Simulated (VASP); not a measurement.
# Where the states of YRh lie

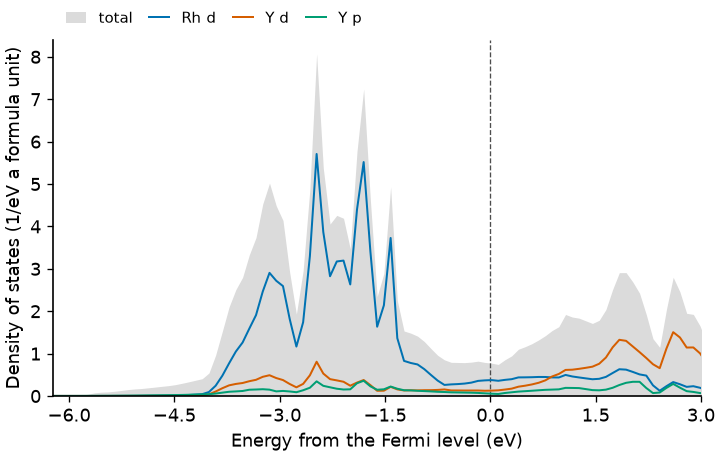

YRh, cubic, space group Pm3̄m (No. 221), a = 3.407 Å. Computed with PBEsol and spin–orbit coupling in VASP (10 × 10 × 10 k-points). Zero is the Fermi level.

The density of states at the Fermi level is 0.78 per eV and formula unit. By $\gamma = \pi^2 k_B^2 N(E_F)/3$ this means an electronic heat capacity of 1.8 mJ/(mol K²) times the temperature, before electron–phonon coupling raises it. The filled states reach without a break from zero down to about −5.7 eV and hold 12 electrons a formula unit; taken together they are mostly Rh d (about 60 %). The run's other 14 electrons a formula unit lie deeper. Shares are parts of the total, and like the curves by orbital they count only what lies inside spheres round the atoms.

The run (VASP, SCF and DOS, PBEsol, spin-orbit, YRh, 2 atoms, k-mesh 10×10×10, cutoff 400 eV) took 73 s on 2 MPI ranks of AMD EPYC 7R43 (Zen 3), shared host.
